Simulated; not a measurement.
# AlBeH2 (doublet): one geometry, many settings at twist about Al1–Be2 = 0.0°

What do other methods and options give for AlBeH2 (doublet) at this geometry, and how long do they take?

Program: an electronic-structure code, Gaussian basis. Level of theory: the settings change from run to run. These are calculated values, not measurements.

12 further runs of the same task are left out: 10 that didn't finish, 2 set aside as unsound or not needed. Runs told in other sessions of the task aren't counted.

### 1 What is computed

The geometry derives from a PBE0/def2-TZVP stationary point (not a proven minimum). One half is turned about the bond named; the halves are rigid.

4 atoms, charge 0, spin multiplicity 2.

Atoms are counted from 1 here; the program's logs count them from 0.

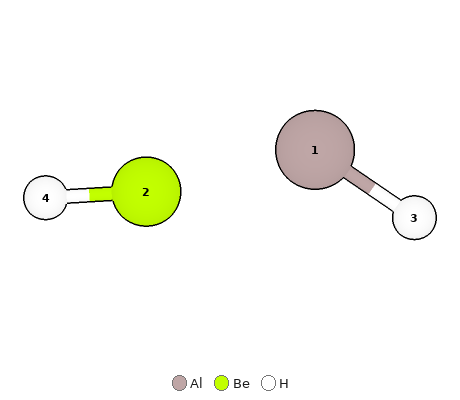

The geometry (aluminium light grey, beryllium green, hydrogen white); atoms are numbered from 1 in the order of the file.

### 2 CCSDT on UHF/STO-3G

Input file in.yaml:

```yaml
crystal:
  periodic: [false, false, false]
  atoms:
    - {symbol: Al, position_ang: [0.000000, -0.087238, 0.612491]}
    - {symbol: Be, position_ang: [0.000000, 0.145516, -1.694725]}
    - {symbol: H, position_ang: [0.000000, 0.998189, 1.792085]}
    - {symbol: H, position_ang: [0.000000, 0.036007, -3.035011]}
basis:
  gaussian: {orbitals: STO-3G}
magnetization: {spin_polarized: true, initial_magnetization: 1}
correlation: {method: ccsdt, electrons: all}
```

Launch:

```sh
> dft run in.yaml --threads 1 --pin off --events-out ev --progress --plain --max-ram 2393MiB
```

The log of the run, cut to the lines that bear on the results:

```text
Functional definition: HF
  name "HF"
  cite "Fock, Z. Phys. 61, 126 (1930) doi:10.1007/BF01340294"
  parent pbe
[...]
250 factors; integrals over basis functions are off by at most 1.4e-7 eV
[...]
mean field -6925.86743005 eV, -254.5209335330 hartree, gradient 2.1e-6 eV, S^2 0.794510; 7 other end points of the search recorded, 0 dependent functions left out
determinant -6925.86743005 eV, -254.5209335330 hartree, with singles and doubles -6927.77581880 eV, -254.5910655257 hartree
determinant -6924.30500681 eV, -254.4635155378 hartree, with singles and doubles -6926.59159008 eV, -254.5475459229 hartree
determinant -6922.85294187 eV, -254.4101531355 hartree, with singles and doubles -6925.14321427 eV, -254.4943190938 hartree
reference -6925.86743005 eV, -254.5209335330 hartree; 10, 9 occupied and 6, 7 virtual orbitals, 250 factors
second order -1.27476682 eV of doubles, -0.00000000 eV of singles
cycle   1  -1.62281912 eV  change   -3.5e-1 eV  update   6.5e-2
[...]
cycle  16  -1.95922787 eV  change    1.7e-6 eV  update   1.3e-6
Total energy: -6927.82665793 eV, -254.5929338293 hartree
```

Run time: 1.8 s. Hardware: 1 thread of INTEL XEON PLATINUM 8581C at 2.30GHz, shared host.

From the report: ⟨S²⟩ of the determinant 0.795 (pure doublet: 0.75); correlation -1.9592 eV; T1 0.019; largest double amplitude 0.08.

### 3 BCCD(T)/STO-3G

in.yaml: that of step 2 with these lines changed.

```diff
@@ -8,4 +8,6 @@
 basis:
-  gaussian: {orbitals: STO-3G}
-magnetization: {spin_polarized: true, initial_magnetization: 1}
-correlation: {method: ccsdt, electrons: all}
+  gaussian: {orbitals: STO-3G, fitting: {mean_field: def2-universal-jkfit}}
+magnetization: {spin_polarized: false, initial_magnetization: 1}
+hamiltonian: {xc: {name: B3LYP}, pseudopotentials: {relativity: scalar}}
+correlation: {method: bccd_t, electrons: outside_noble_gas}
+scf: {lower_state_search: off}
```

Launched as before.

The log of the run, cut to the lines that bear on the results:

```text
Functional definition: B3LYP
  name "B3LYP"
  cite "Stephens, Devlin, Chabalowski & Frisch, J. Phys. Chem. 98, 11623 (1994) doi:10.1021/j100096a001"
  cite "Becke, Phys. Rev. A 38, 3098 (1988) doi:10.1103/PhysRevA.38.3098"
  cite "Lee, Yang & Parr, Phys. Rev. B 37, 785 (1988) doi:10.1103/PhysRevB.37.785"
  cite "Vosko, Wilk & Nusair, Can. J. Phys. 58, 1200 (1980) doi:10.1139/p80-159"
[...]
215 factors; integrals over basis functions are off by at most 7.0e-3 eV
[...]
mean field -6952.33173180 eV, -255.4934786839 hartree, gradient 4.0e-7 eV, S^2 0.750000; 0 other end points of the search recorded, 0 dependent functions left out
6 core orbitals not correlated: weight in the atoms' cores, before any rotation towards them, 0.999 or more for the frozen orbitals, at most 0.000 for the correlated occupied ones
reference -6934.59745223 eV, -254.8417559306 hartree; 4, 3 occupied and 6, 7 virtual orbitals, 215 factors
second order -1.28733558 eV of doubles, -0.15527213 eV of singles
cycle   1  -1.85355023 eV  change   -4.1e-1 eV  update   6.4e-2
[...]
cycle  12  -2.06806303 eV  change   -6.4e-7 eV  update   8.1e-6
perturbative correction -0.02646249 eV, -0.0009724787 hartree
Total energy: -6936.69197775 eV, -254.9187283238 hartree
Relativity: scalar
Checks for a lower state left out: stability, starts, cluster_reference, orbital_swaps, neighbouring_geometries, increment
```

It took 0.39 s on 1 thread of INTEL XEON PLATINUM 8581C at 2.30GHz, shared host.

From the report: correlation -2.0945 eV; largest double amplitude 0.08.

### 4 BCCD/def2-SVPD

Input file in.yaml:

```yaml
crystal:
  periodic: [false, false, false]
  atoms:
    - {symbol: Al, position_ang: [0.000000, -0.087238, 0.612491]}
    - {symbol: Be, position_ang: [0.000000, 0.145516, -1.694725]}
    - {symbol: H, position_ang: [0.000000, 0.998189, 1.792085]}
    - {symbol: H, position_ang: [0.000000, 0.036007, -3.035011]}
basis:
  gaussian: {orbitals: def2-SVPD}
magnetization: {spin_polarized: false, initial_magnetization: 1}
hamiltonian: {xc: {name: PBE}}
correlation: {method: bccd, electrons: outside_noble_gas, diis_vectors: 1}
accuracy: high
scf: {omitted_lower_state_checks: [cluster_reference]}
```

Launched as before.

The log of the run, cut to the lines that bear on the results:

```text
Functional definition: PBE
  name "PBE"
  cite "Perdew, Burke & Ernzerhof, Phys. Rev. Lett. 77, 3865 (1996) doi:10.1103/PhysRevLett.77.3865"
  parent pbe
[...]
966 factors; integrals over basis functions are off by at most 3.6e-9 eV
[...]
mean field -7020.96280754 eV, -258.0156241975 hartree, gradient 1.5e-8 eV, S^2 0.750000; 6 other end points of the search recorded, 0 dependent functions left out
6 core orbitals not correlated: weight in the atoms' cores, before any rotation towards them, 1.000 or more for the frozen orbitals, at most 0.000 for the correlated occupied ones
reference -7008.05929565 eV, -257.5414288820 hartree; 4, 3 occupied and 42, 43 virtual orbitals, 966 factors
second order -2.42217224 eV of doubles, -0.22358717 eV of singles
cycle   1  -3.17325956 eV  change   -5.3e-1 eV  update   6.2e-2
[...]
cycle  47  -3.37267714 eV  change   3.4e-11 eV  update  8.5e-10
Total energy: -7011.43197279 eV, -257.6653724808 hartree
Checks for a lower state left out: cluster_reference
```

Run time: 7 s. Hardware: 1 thread of INTEL XEON PLATINUM 8581C at 2.30GHz, shared host; peak memory 0.25 GiB.

From the report: correlation -3.3727 eV; largest double amplitude 0.04.

### 5 CCSD on ROHF/6-31++G**

Input file in.yaml:

```yaml
crystal:
  periodic: [false, false, false]
  atoms:
    - {symbol: Al, position_ang: [0.000000, -0.087238, 0.612491]}
    - {symbol: Be, position_ang: [0.000000, 0.145516, -1.694725]}
    - {symbol: H, position_ang: [0.000000, 0.998189, 1.792085]}
    - {symbol: H, position_ang: [0.000000, 0.036007, -3.035011]}
basis:
  gaussian: {orbitals: "6-31++G**", fitting: {mean_field: def2-universal-jkfit}}
magnetization: {spin_polarized: false, initial_magnetization: 1}
correlation: {method: ccsd, electrons: all}
output: {forces: true}
```

The command is unchanged.

The log of the run, cut to the lines that bear on the results:

```text
Functional definition: HF
  name "HF"
  cite "Fock, Z. Phys. 61, 126 (1930) doi:10.1007/BF01340294"
  parent pbe
[...]
215 factors; integrals over basis functions are off by at most 4.2e-1 eV
[...]
mean field -7010.61410418 eV, -257.6353163636 hartree, gradient 2.9e-6 eV, S^2 0.750000; 7 other end points of the search recorded, 0 dependent functions left out
[...]
determinant -7010.61410418 eV, -257.6353163636 hartree, with singles and doubles -7014.05051007 eV, -257.7616019508 hartree
determinant -7009.77333922 eV, -257.6044188213 hartree, with singles and doubles -7013.34879176 eV, -257.7358142785 hartree
determinant -7007.52100909 eV, -257.5216472158 hartree, with singles and doubles -7011.32565268 eV, -257.6614652886 hartree
reference -7010.61410418 eV, -257.6353163636 hartree; 10, 9 occupied and 44, 45 virtual orbitals, 215 factors
second order -2.64609532 eV of doubles, -0.03067025 eV of singles
cycle   1  -3.40702300 eV  change   -2.4e-1 eV  update   1.8e-2
[...]
cycle  14  -3.41836130 eV  change    2.0e-8 eV  update   2.0e-7
[...]
Total energy: -7014.03246548 eV, -257.7609388244 hartree
Atom 0 at     0.000000    -0.087238     0.612491 Å, force     0.000000     0.009759    -0.005363 eV/Å
Atom 1 at     0.000000     0.145516    -1.694725 Å, force    -0.000000    -0.008538    -0.097847 eV/Å
Atom 2 at     0.000000     0.998189     1.792085 Å, force    -0.000000    -0.025019    -0.089961 eV/Å
Atom 3 at     0.000000     0.036007    -3.035011 Å, force     0.000000     0.023797     0.193171 eV/Å
Dipole moment:    -0.000000    -0.000365     0.024044 e Å
```

Run time: 6.5 s. Hardware: 1 thread of INTEL XEON PLATINUM 8581C at 2.30GHz, shared host.

From the report: correlation -3.4184 eV; T1 0.019; largest double amplitude 0.03.

### 6 CCSDT(Q)/B/6-31G*

in.yaml: that of step 5 with these lines changed.

```diff
@@ -8,5 +8,6 @@
 basis:
-  gaussian: {orbitals: "6-31++G**", fitting: {mean_field: def2-universal-jkfit}}
+  gaussian: {orbitals: "6-31G*"}
 magnetization: {spin_polarized: false, initial_magnetization: 1}
-correlation: {method: ccsd, electrons: all}
+hamiltonian: {xc: {name: B3LYP}}
+correlation: {method: ccsdt_q_b, electrons: outside_noble_gas}
 output: {forces: true}
```

The command is unchanged.

The log of the run, cut to the lines that bear on the results:

```text
Functional definition: B3LYP
  name "B3LYP"
  cite "Stephens, Devlin, Chabalowski & Frisch, J. Phys. Chem. 98, 11623 (1994) doi:10.1021/j100096a001"
  cite "Becke, Phys. Rev. A 38, 3098 (1988) doi:10.1103/PhysRevA.38.3098"
  cite "Lee, Yang & Parr, Phys. Rev. B 37, 785 (1988) doi:10.1103/PhysRevB.37.785"
  cite "Vosko, Wilk & Nusair, Can. J. Phys. 58, 1200 (1980) doi:10.1139/p80-159"
[...]
651 factors; integrals over basis functions are off by at most 2.1e-7 eV
[...]
mean field -7028.74627206 eV, -258.3016612427 hartree, gradient 8.1e-7 eV, S^2 0.750000; 2 other end points of the search recorded, 0 dependent functions left out
[...]
6 core orbitals not correlated: weight in the atoms' cores, before any rotation towards them, 1.000 or more for the frozen orbitals, at most 0.000 for the correlated occupied ones
reference -7010.25911542 eV, -257.6222707673 hartree; 4, 3 occupied and 28, 29 virtual orbitals, 651 factors
second order -2.07262906 eV of doubles, -0.16018735 eV of singles
cycle   1  -2.65777203 eV  change   -4.2e-1 eV  update   6.4e-2
[...]
cycle  18  -2.93872490 eV  change    6.3e-8 eV  update   2.5e-7
perturbative correction -0.00215840 eV, -0.0000793199 hartree
[...]
Total energy: -7013.19999872 eV, -257.7303462353 hartree
Atom 0 at     0.000000    -0.087238     0.612491 Å, force    -0.000000    -0.145758    -0.159528 eV/Å
Atom 1 at     0.000000     0.145516    -1.694725 Å, force    -0.000000    -0.010951     0.069555 eV/Å
Atom 2 at     0.000000     0.998189     1.792085 Å, force     0.000000     0.141836     0.115410 eV/Å
Atom 3 at     0.000000     0.036007    -3.035011 Å, force    -0.000000     0.014874    -0.025437 eV/Å
Dipole moment:     0.000000     0.032088     0.016379 e Å
```

Wall time 30 s (1 thread of INTEL XEON PLATINUM 8581C at 2.30GHz, shared host); peak memory 0.62 GiB.

From the report: correlation -2.9409 eV; T1 0.022; largest double amplitude 0.05. The orbitals are Kohn-Sham ones, so correlation energy and T1 don't compare with those on Hartree-Fock orbitals.

### 7 CCSDTQ/STO-3G

in.yaml: that of step 6 with these lines changed.

```diff
@@ -8,6 +8,7 @@
 basis:
-  gaussian: {orbitals: "6-31G*"}
+  gaussian: {orbitals: STO-3G}
 magnetization: {spin_polarized: false, initial_magnetization: 1}
 hamiltonian: {xc: {name: B3LYP}}
-correlation: {method: ccsdt_q_b, electrons: outside_noble_gas}
+correlation: {method: ccsdtq, electrons: outside_noble_gas, diis_vectors: 12}
+scf: {omitted_lower_state_checks: [cluster_reference]}
 output: {forces: true}
```

The command is unchanged.

The log of the run, cut to the lines that bear on the results:

```text
Functional definition: B3LYP
  name "B3LYP"
  cite "Stephens, Devlin, Chabalowski & Frisch, J. Phys. Chem. 98, 11623 (1994) doi:10.1021/j100096a001"
  cite "Becke, Phys. Rev. A 38, 3098 (1988) doi:10.1103/PhysRevA.38.3098"
  cite "Lee, Yang & Parr, Phys. Rev. B 37, 785 (1988) doi:10.1103/PhysRevB.37.785"
  cite "Vosko, Wilk & Nusair, Can. J. Phys. 58, 1200 (1980) doi:10.1139/p80-159"
[...]
250 factors; integrals over basis functions are off by at most 1.4e-7 eV
[...]
mean field -6943.15315140 eV, -255.1561720756 hartree, gradient 1.3e-6 eV, S^2 0.750000; 4 other end points of the search recorded, 0 dependent functions left out
6 core orbitals not correlated: weight in the atoms' cores, before any rotation towards them, 0.999 or more for the frozen orbitals, at most 0.000 for the correlated occupied ones
reference -6925.42254343 eV, -254.5045842509 hartree; 4, 3 occupied and 6, 7 virtual orbitals, 250 factors
second order -1.28741394 eV of doubles, -0.15476042 eV of singles
cycle   1  -1.84238147 eV  change   -4.0e-1 eV  update   6.4e-2
[...]
cycle  17  -2.11123228 eV  change   -4.7e-7 eV  update   3.6e-7
[...]
Total energy: -6927.53377571 eV, -254.5821706062 hartree
Atom 0 at     0.000000    -0.087238     0.612491 Å, force    -0.000000     0.500663    -0.047807 eV/Å
Atom 1 at     0.000000     0.145516    -1.694725 Å, force     0.000000     0.462221     0.823725 eV/Å
Atom 2 at     0.000000     0.998189     1.792085 Å, force     0.000000    -0.720184    -1.171105 eV/Å
Atom 3 at     0.000000     0.036007    -3.035011 Å, force    -0.000000    -0.242700     0.395187 eV/Å
Dipole moment:     0.000000    -0.257103     0.568457 e Å
Checks for a lower state left out: cluster_reference
```

Wall time 40 s (1 thread of INTEL XEON PLATINUM 8581C at 2.30GHz, shared host); peak memory 0.3 GiB.

From the report: correlation -2.1112 eV; T1 0.031; largest double amplitude 0.10. The orbitals are Kohn-Sham ones, so correlation energy and T1 don't compare with those on Hartree-Fock orbitals.

### 8 The runs in one table

| level | correlated | functions | energy (eV) | time |
| --- | --- | --- | --- | --- |
| CCSDT on UHF/STO-3G | all | 16 | -6927.8267 | 1.8 s |
| BCCD(T)/STO-3G (on B3LYP orbitals, relativity set) | outside noble gas | 16 | -6936.6920 | 0.39 s |
| BCCD/def2-SVPD (on PBE orbitals) | outside noble gas | 52 | -7011.4320 | 7 s |
| CCSD on ROHF/6-31++G** | all | 54 | -7014.0325 | 6.5 s |
| CCSDT(Q)/B/6-31G* (on B3LYP orbitals) | outside noble gas | 38 | -7013.2000 | 30 s |
| CCSDTQ/STO-3G (on B3LYP orbitals) | outside noble gas | 16 | -6927.5338 | 40 s |

### 9 Outcome

| quantity | value |
| --- | --- |
| runs | 6 |
| quickest | BCCD(T)/STO-3G (on B3LYP orbitals, relativity set), 0.39 s |
| slowest | CCSDTQ/STO-3G (on B3LYP orbitals), 40 s |

In words: Total energies in different bases, with other cores or another treatment of relativity can't be set against each other. CCSDTQ/STO-3G (on B3LYP orbitals) took 101 times as long as BCCD(T)/STO-3G (on B3LYP orbitals, relativity set); the jobs differ in more than the method.

Hardware for the timed runs behind this: one thread of Intel Xeon Platinum 8581C. The machines were shared with other jobs. The program was a development build.
